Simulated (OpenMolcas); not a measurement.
# Pd²⁺ among point charges: CASSCF levels and susceptibility

Aim: the splitting of the states of Pd²⁺ in the field of 6 point charges, its lowest levels with spin-orbit coupling and its magnetic susceptibility.

Method: state-averaged CASSCF, spin-orbit coupling by RASSI with atomic mean-field integrals. Code: OpenMolcas 26.06.

1 further run of the same task is left out (it didn't finish).

### 1 The system

| Property | Result |
| --- | --- |
| Species | Pd²⁺ (palladium, Z = 46, 44 electrons) |
| Basis | ANO-RCC-VDZP [6s5p3d1f], 43 functions |
| Scalar Hamiltonian | DKH2, point nucleus |
| Inactive shells | 1s 2s 2p 3s 3p 3d 4s 4p |
| Active space | 8 electrons in 5 orbitals (4d) |
| Some configurations of this space | 4d8 |
| Orbitals | optimised for each spin and parity, averaged over all roots |

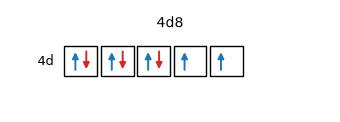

The shells outside the core, filled by Hund's rule for the drawing.

The ion sits among 6 point charges of -1.7 e arranged as a trigonal prism (D3h), 2.1 Å from the ion, with a polar angle of 57.9° against the regular 49.1°. The active orbitals were held to one l.

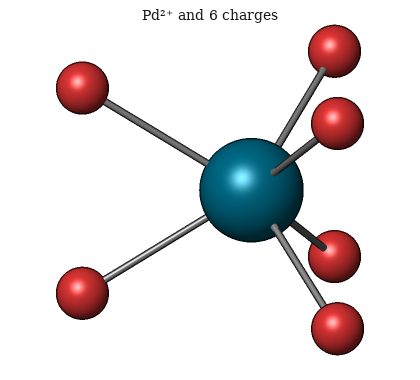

The ion and the point charges (red).

Each step is its own input file, run in one work folder so that later steps find the files of earlier ones. Labels, J, g values, rates, χT and fits are worked out afterwards by a script from the matrices that RASSI stores.

### 2 Basis and integrals

a.inp reads:

```
&GATEWAY
Coord
1

Pd 0.0 0.0 0.0
Basis=ANO-RCC-VDZP
Group=NoSym
NoMove
AngMom=0.0 0.0 0.0
AMFI
XField
6 Angstrom 0
1.779696 0.000000 1.114757 -1.700000
-0.889848 1.541262 1.114757 -1.700000
-0.889848 -1.541262 1.114757 -1.700000
1.779696 0.000000 -1.114757 -1.700000
-0.889848 1.541262 -1.114757 -1.700000
-0.889848 -1.541262 -1.114757 -1.700000
&SEWARD
```

On the command line:

```sh
$ OMP_NUM_THREADS=1 MOLCAS_MEM=1689 MOLCAS_PROJECT=a pymolcas a.inp > a.log
```

Output:

```text
Basis set label: PD.ANO-RCC...6S5P3D1F.

      Electronic valence basis set:
      ------------------
      Associated Effective Charge  46.000000 au
      Associated Actual Charge     46.000000 au
      Nuclear Model: Point charge

      Shell  nPrim  nBasis  Cartesian Spherical Contaminant
         s      21       6        X
         p      18       5        X
         d      13       3                 X
         f       6       1                 X
                  Relativistic Douglas-Kroll-Hess integrals:
                    - DKH order of Hamiltonian: 2
                    - DKH order of Properties : 0
                  Atomic mean-field integrals
```

### 3 Reference wave functions, triplets, 10 roots

a.inp reads:

```
&RASSCF
FileOrb=start.orb
Symmetry=1
Spin=3
nActEl=8 0 0
Inactive=18
Ras2=5
CIRoot=10 10 1
SDav=10
CIMx=300
Iter=120 100
PrWF=0.3
OrbListing=Nothing
MaxOrb=0
SupSym
1
15 10 11 12 13 14 19 20 21 22 23 32 33 34 35 36
>>> COPY $Project.JobIph JOB001
```

start.orb holds the contracted functions of the basis, ordered by shell, or the orbitals of the step before.

Output, cut to the lines that bear on the results:

```text
[...]
      Number of active orbitals                  5
[...]
      Spin quantum number                      1.0
[...]
      Active orbitals                            5
[...]
      Number of CSFs                            10
      Number of root(s) required                10
[...]
      Convergence after  9 iterations
[...]
      Natural orbitals and occupation numbers for root  1
      sym 1:   1.500000   1.500000   2.000000   1.500000   1.500000
      Natural orbitals and occupation numbers for root  2
      sym 1:   1.500000   1.500000   2.000000   1.500000   1.500000
      Natural orbitals and occupation numbers for root  3
      sym 1:   2.000000   1.246456   1.753544   1.246456   1.753544
::    RASSCF root number  1 Total energy:  -5046.17247935
::    RASSCF root number  2 Total energy:  -5046.17247935
::    RASSCF root number  3 Total energy:  -5046.17023207
[...]
::    RASSCF root number  7 Total energy:  -5046.14810966
::    RASSCF root number  8 Total energy:  -5046.11079399
::    RASSCF root number  9 Total energy:  -5046.08953352
::    RASSCF root number 10 Total energy:  -5046.08953352
```

### 4 Reference wave functions, singlets, 15 roots

a.inp reads:

```
&RASSCF
FileOrb=start.orb
Symmetry=1
Spin=1
nActEl=8 0 0
Inactive=18
Ras2=5
CIRoot=15 15 1
SDav=15
CIMx=300
Iter=120 100
PrWF=0.3
OrbListing=Nothing
MaxOrb=0
SupSym
1
15 10 11 12 13 14 19 20 21 22 23 32 33 34 35 36
>>> COPY $Project.JobIph JOB002
```

On the command line:

```sh
$ OMP_NUM_THREADS=1 MOLCAS_MEM=1689 MOLCAS_PROJECT=a pymolcas a.inp > a.log
```

Output, cut to the lines that bear on the results:

```text
[...]
      Number of active orbitals                  5
[...]
      Spin quantum number                      0.0
[...]
      Active orbitals                            5
[...]
      Number of CSFs                            15
      Number of root(s) required                15
[...]
      Convergence after  7 iterations
[...]
      Natural orbitals and occupation numbers for root  1
      sym 1:   1.520420   1.520420   2.000000   1.479580   1.479580
      Natural orbitals and occupation numbers for root  2
      sym 1:   1.479580   1.520420   2.000000   1.520420   1.479580
      Natural orbitals and occupation numbers for root  3
      sym 1:   1.349665   1.710300   1.880071   1.710300   1.349665
::    RASSCF root number  1 Total energy:  -5046.11508068
::    RASSCF root number  2 Total energy:  -5046.11508068
::    RASSCF root number  3 Total energy:  -5046.11190647
[...]
::    RASSCF root number 12 Total energy:  -5046.06286200
::    RASSCF root number 13 Total energy:  -5046.06286200
::    RASSCF root number 14 Total energy:  -5046.05599989
::    RASSCF root number 15 Total energy:  -5045.94837040
```

### 5 RASSI: spin-orbit coupling between the states

a.inp reads:

```
&RASSI
NrOfJobIphs=2 10 15
1 2 3 4 5 6 7 8 9 10
1 2 3 4 5 6 7 8 9 10 11 12 13 14 15
IphNames
JOB001
JOB002
EJob
SpinOrbit
DIPRint=1.0
SOCoupling=1000.0
Subsets=2
Property=9
'ANGMOM' 1 'ANGMOM' 2 'ANGMOM' 3 'MLTPL  1' 1 'MLTPL  1' 2 'MLTPL  1' 3
'AMFI' 1 'AMFI' 2 'AMFI' 3
SOProperty=3
'ANGMOM' 1 'ANGMOM' 2 'ANGMOM' 3
```

Output:

```text
SPIN-FREE ENERGIES:
  (Shifted by EMIN (a.u.) =      -5046.1724793545)

 SF State       Relative EMIN(au)   Rel lowest level(eV)    D:o, cm**(-1)      L_eff

     1             0.0000000000        0.0000000000              0.0000         3.0
     2             0.0000000000        0.0000000000              0.0000         3.0
     3             0.0022472849        0.0611517386            493.2220         3.0
     4             0.0087653607        0.2385176167           1923.7743         2.9
     5             0.0087653615        0.2385176367           1923.7745         2.9
     6             0.0243696967        0.6631332301           5348.5302         3.0
     7             0.0243696980        0.6631332652           5348.5305         3.0
    11             0.0573986700        1.5618973799          12597.5519         2.1
    12             0.0573986700        1.5618973799          12597.5519         2.1
    13             0.0605728841        1.6482721447          13294.2114         2.3
     8             0.0616853635        1.6785442509          13538.3724         1.0
    14             0.0674402117        1.8351416479          14801.4156         2.2
    15             0.0674402117        1.8351416479          14801.4156         2.2
    16             0.0807447236        2.1971758612          17721.4184         4.0
    17             0.0807447236        2.1971758612          17721.4184         4.0
     9             0.0829458319        2.2570710686          18204.5059         1.1
    10             0.0829458326        2.2570710878          18204.5060         1.1
    18             0.0850819327        2.3151973334          18673.3258         4.0
    19             0.0850819327        2.3151973334          18673.3258         4.0
    20             0.0998880465        2.7180922147          21922.8922         3.9
    21             0.0998880474        2.7180922382          21922.8924         3.9
    22             0.1096173496        2.9828400403          24058.2274         3.9
    23             0.1096173496        2.9828400403          24058.2274         3.9
    24             0.1164794650        3.1695677110          25564.2876         3.8
    25             0.2241089514        6.0983152367          49186.2295         0.3
     Dipole printing threshold changed to   1.00000000E+00

++ Dipole transition strengths (spin-free states):
   -----------------------------------------------
     for osc. strength at least  1.00000000E+00

  ( Max oscillator strength is only    1.6696476575130968E-031 )
--
Eigenvalues of complex Hamiltonian:
   -----------------------------------
  (Shifted by EMIN (a.u.) =      -5046.1724793545)

 SO State       Relative EMIN(au)   Rel lowest level(eV)    D:o, cm**(-1)     J-value

     1            -0.0115108972        0.0000000000              0.0000         1.6
     2            -0.0115108972        0.0000000000              0.0000         1.6
     3            -0.0066877897        0.1312434409           1058.5497         3.9
     4            -0.0048708206        0.1806856896           1457.3284         3.8
     5            -0.0048708202        0.1806857001           1457.3285         3.8
     6            -0.0022945818        0.2507887185           2022.7474         2.3
     7            -0.0022945818        0.2507887185           2022.7474         2.3
     8             0.0013036009        0.3487002572           2812.4572         3.3
     9             0.0013036016        0.3487002772           2812.4574         3.3
    10             0.0086258010        0.5479474730           4419.4944         1.9
    11             0.0086258018        0.5479474929           4419.4946         1.9
    12             0.0117392407        0.6326684819           5102.8154         2.6
    13             0.0117392409        0.6326684887           5102.8155         2.6
    14             0.0123759081        0.6499930846           5242.5478         2.9
    15             0.0182120090        0.8088014818           6523.4239         2.0
    16             0.0187453381        0.8233141035           6640.4761         2.1
    17             0.0187453381        0.8233141035           6640.4761         2.1
    18             0.0276162798        1.0647047267           8587.4228         1.9
    19             0.0276162810        1.0647047593           8587.4230         1.9
    20             0.0303512019        1.1391257487           9187.6688         2.2
    21             0.0303512021        1.1391257521           9187.6688         2.2
    22             0.0523874587        1.7387628439          14024.0681         2.0
    23             0.0538102320        1.7774784761          14336.3307         1.7
    24             0.0538102323        1.7774784847          14336.3308         1.7
    25             0.0630143523        2.0279353499          16356.4017         1.2
    26             0.0630143524        2.0279353527          16356.4017         1.2
    27             0.0686880816        2.1823253875          17601.6413         1.6
    28             0.0686880817        2.1823253903          17601.6413         1.6
    29             0.0698075016        2.2127863586          17847.3256         2.0
    30             0.0813221175        2.5261150192          20374.4917         1.6
    31             0.0813221175        2.5261150192          20374.4917         1.6
    32             0.0842835746        2.6067003707          21024.4564         1.3
    33             0.0842835752        2.6067003891          21024.4565         1.3
    34             0.0855749088        2.6418393655          21307.8715         1.4
    35             0.0855749088        2.6418393659          21307.8715         1.4
    36             0.0857376114        2.6462667283          21343.5806         2.9
    37             0.0857376114        2.6462667283          21343.5806         2.9
    38             0.0865985477        2.6696939981          21532.5342         1.1
    39             0.0867383331        2.6734977545          21563.2136         1.0
    40             0.1009444454        3.0600657631          24681.0949         3.3
    41             0.1009444463        3.0600657874          24681.0951         3.3
Weights of the five most important spin-orbit-free states for each spin-orbit state.

 SO State  Total energy (au)           Spin-free states, spin, and weights
 -------------------------------------------------------------------------------------------------------
    1        -0.011511       2 1.0  0.4969    1 1.0  0.4969   17 0.0  0.0031   16 0.0  0.0031    3 1.0  0.0000
    2        -0.011511       1 1.0  0.4969    2 1.0  0.4969   16 0.0  0.0031   17 0.0  0.0031    3 1.0  0.0000
    3        -0.006688       3 1.0  0.7007    4 1.0  0.1458    5 1.0  0.1458   13 0.0  0.0051   24 0.0  0.0024
    4        -0.004871       3 1.0  0.6031    4 1.0  0.3749    6 1.0  0.0086    7 1.0  0.0086   22 0.0  0.0032
    5        -0.004871       3 1.0  0.6031    5 1.0  0.3749    6 1.0  0.0086    7 1.0  0.0086   23 0.0  0.0032
    6        -0.002295       2 1.0  0.6311    1 1.0  0.2639    7 1.0  0.0506    6 1.0  0.0506   18 0.0  0.0026
    7        -0.002295       1 1.0  0.6311    2 1.0  0.2639    7 1.0  0.0506    6 1.0  0.0506   19 0.0  0.0026
    8         0.001304       4 1.0  0.3848    5 1.0  0.3848    6 1.0  0.1463    2 1.0  0.0391    1 1.0  0.0391
    9         0.001304       5 1.0  0.3848    4 1.0  0.3848    7 1.0  0.1463    1 1.0  0.0391    2 1.0  0.0391
   10         0.008626       2 1.0  0.4175    1 1.0  0.4175    5 1.0  0.0639    4 1.0  0.0639    7 1.0  0.0194
   11         0.008626       1 1.0  0.4175    2 1.0  0.4175    4 1.0  0.0639    5 1.0  0.0639    6 1.0  0.0194
   12         0.011739       4 1.0  0.5331    3 1.0  0.3874    7 1.0  0.0269    6 1.0  0.0269   12 0.0  0.0245
```

These steps took 4.1 s in all on 1 thread of AMD EPYC 9R45 (Zen 5), shared host.

Spin-free states:

```csv
state,degeneracy,E (cm-1),free-ion L (%)
triplet,2,0,F (100)
3A2,1,493,F (100)
3E,2,1924,F (97)
3E,2,5349,F (100)
1E,2,12598,D (97)
1A1,1,13294,D (89)
3A2,1,13538,P (100)
1E,2,14801,D (91)
1E,2,17721,G (100)
3E,2,18205,P (97)
singlet,2,18673,G (100)
1E,2,21923,G (91)
1E,2,24058,G (97)
1A1,1,25564,G (88)
1A1,1,49186,S (97)
```

With spin-orbit coupling:

```
E (cm-1)  Degeneracy  Label  2S+1               g
     0.0           2      E     3  0.00 0.00 9.99
    1059           1     A1     3                
    1457           2      E     3  0.00 0.00 3.17
    2023           2            3  0.00 0.00 6.20
    2812           2      E     3  0.00 0.00 5.39
    4419           2      E     3  0.00 0.00 2.58
    5103           2      E     3  0.00 0.00 2.67
    5243           1     A2     3                
    6523           1     A1     3                
    6640           2            3  0.00 0.00 7.79
    8587           2      E     3  0.00 0.00 4.09
    9188           2      E     3  0.00 0.00 0.36
   14024           1     A1     3                
   14336           2      E     3  0.00 0.00 2.77
   16356           2      E     1  0.00 0.00 4.53
   17602           2      E     3  0.00 0.00 3.01
   17847           1     A1     1                
   20374           2      E     1  0.00 0.00 8.01
   21024           2      E     3  0.00 0.00 2.02
   21308           2      E     3  0.00 0.00 5.38
   21344           2            1  0.00 0.00 6.01
   21533           1     A2     3                
   21563           1     A1     3                
   24681           2      E     1  0.00 0.00 4.04
```

Labels of spin-orbit levels are those of the rotation subgroup (D3 for D3h). Principal g values are given for doublets only; a zero marks a field direction without first-order Zeeman splitting.

Powder χT (cm³ K/mol): 3.12 at 2 K, 3.12 at 5 K, 3.13 at 10 K, 3.13 at 20 K, 3.15 at 50 K, 3.18 at 100 K, 3.20 at 150 K, 3.23 at 200 K, 3.26 at 250 K, 3.28 at 300 K.

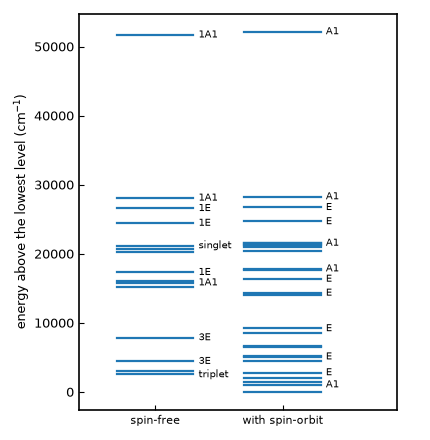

The states in the field without (left) and with (right) spin-orbit coupling.

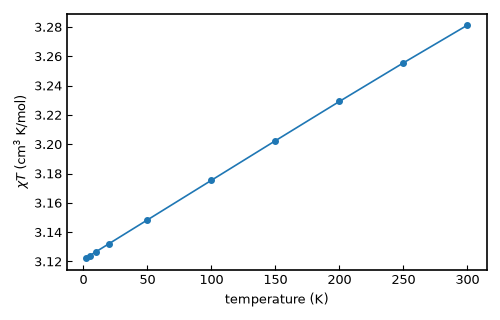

χT against temperature.

Orbitals of the lowest block (energies include the constant potential of the surroundings):

```csv
shell,space,energy (hartree),mean occupation,⟨r²⟩ (bohr²)
1s,inactive,-897.4028,2.000,0.00133
2s,inactive,-132.7269,2.000,0.0224
2p,inactive,-118.6600,6.000,0.0177
3s,inactive,-23.9294,2.000,0.163
3p,inactive,-19.1725,6.000,0.165
3d,inactive,-11.5970,10.000,0.152
4s,inactive,-2.2480,2.000,1.03
4p,inactive,-0.7919,6.000,1.24
4d,RAS2,,8.000,2.37
```

### 6 What came out

| quantity | value |
| --- | --- |
| method | CASSCF |
| spin-free ground state | triplet, 2-fold in its orbital part |
| first state of the same spin within the active space | 3A2 at 493 cm⁻¹ |
| lowest level | 2-fold E, g = 0.00, 0.00, 9.99 |
| next level | 1058.5 cm⁻¹ |
| χT at 300 K | 3.28 cm³ K/mol |
| effective moment at 300 K | 5.12 μB |

The spin-free ground state (triplet) comes to 100 % from free-ion F terms and keeps the highest spin of the shell. χT at 300 K is 3.28, against 1.00 cm³ K/mol for the spin alone, so orbital moment adds to it. The field of point charges can differ much from that of real complexes. Point charges carry no covalency, so the field is a model and not that of real ligands.
